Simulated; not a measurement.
Single-point calculation of C₂H₆Cl₃NSn

- system: C₂H₆Cl₃NSn
- method: RKS B2PLYP (frozen core)/def2-TZVPP

The geometry comes from this level: PBE0-D4/def2-TZVP.

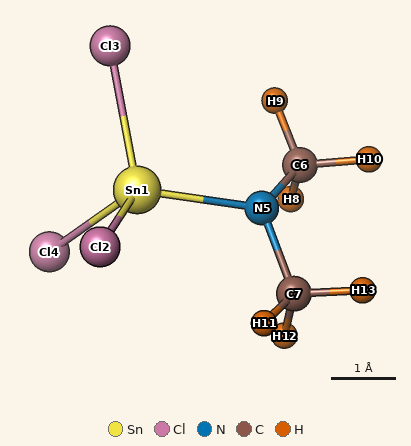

**Figure 1.** The structure (ball-and-stick view, seen at a tilt; atoms are numbered from 1 in the order of the input). Sticks mark near contacts.

### The input
```yaml
crystal:
  periodic: [false, false, false]
  atoms:
    - {symbol: Sn, position_ang: [-1.012992, -0.539451, 1.415797]}
    - {symbol: Cl, position_ang: [-1.202871, -2.829240, 1.337992]}
    - {symbol: Cl, position_ang: [0.057010, 0.099832, 3.347531]}
    - {symbol: Cl, position_ang: [-3.160862, 0.323705, 1.506701]}
    - {symbol: N, position_ang: [0.075758, 0.062440, -0.143098]}
    - {symbol: C, position_ang: [0.482799, 1.453601, -0.159811]}
    - {symbol: C, position_ang: [-0.313726, -0.435678, -1.447464]}
    - {symbol: H, position_ang: [-0.298507, 2.131839, -0.532242]}
    - {symbol: H, position_ang: [0.780268, 1.781199, 0.838733]}
    - {symbol: H, position_ang: [1.356204, 1.559626, -0.813568]}
    - {symbol: H, position_ang: [-0.599168, -1.488295, -1.389635]}
    - {symbol: H, position_ang: [-1.143162, 0.127442, -1.899216]}
    - {symbol: H, position_ang: [0.545281, -0.365372, -2.124702]}
basis:
  gaussian: {orbitals: def2-TZVPP}
hamiltonian: {xc: {name: B2PLYP}}
```

Hardware: 4 CPU threads and a GPU, shared host.

Run as:
```bash
dft run in.yaml --threads 4 --pin off --events-out ev --progress --plain --max-ram 66560MiB --backend cuda --devices 0, --max-vram 37GiB
```

### Log
```
Functional definition: B2PLYP
  name "B2PLYP"
  cite "Grimme, J. Chem. Phys. 124, 034108 (2006) doi:10.1063/1.2148954"
  cite "Becke, Phys. Rev. A 38, 3098 (1988) doi:10.1103/PhysRevA.38.3098"
  cite "Lee, Yang & Parr, Phys. Rev. B 37, 785 (1988) doi:10.1103/PhysRevB.37.785"
  parameter a = 0.53
  parameter c = 0.27
  exchange = (1 - a)*b88_x + a*exact_x
  correlation = (1 - c)*lyp_c + c*(mp2_os + mp2_ss)
2248 factors; integrals over basis functions are off by at most 1.0e-3 eV
mean field evaluation 1: about -47028.6071 eV, gradient 5.4e1 eV
mean field evaluation 2: about -47028.8051 eV, gradient 5.4e1 eV
mean field evaluation 4: about -47035.1577 eV, gradient 1.0e1 eV
mean field evaluation 8: about -47035.3705 eV, gradient 8.2e-1 eV
mean field evaluation 16: about -47035.3720 eV, gradient 4.2e-4 eV
mean field -47035.37196770 eV, -1728.5180380927 hartree, gradient 6.7e-6 eV, S^2 0.000000; 0 other end points of the search recorded, 0 dependent functions left out
22 core orbitals not correlated: weight in the atoms' cores, before any rotation towards them, 1.000 or more for the frozen orbitals, at most 0.000 for the correlated occupied ones
reference -47035.37218971 eV, -1728.5180462515 hartree; 27, 27 occupied and 304, 304 virtual orbitals, 2248 factors
second order -47.56331059 eV of doubles, -0.00000000 eV of singles
Total energy: -47048.21428357 eV, -1728.9899844961 hartree
```

### Key numbers

```tsv
quantity	value
outcome	converged
total energy	−47048.2143 eV
mean-field energy	−47035.3722 eV
SCF solution under orbital rotations	stable
wall time	4.8 s (CPU time 6.9 s)
peak memory	1.6 GiB
```

Hardware used: one NVIDIA H100 GPU, with 4 threads of AMD EPYC 7R13. The machine and GPU were shared, and the program was a development build.
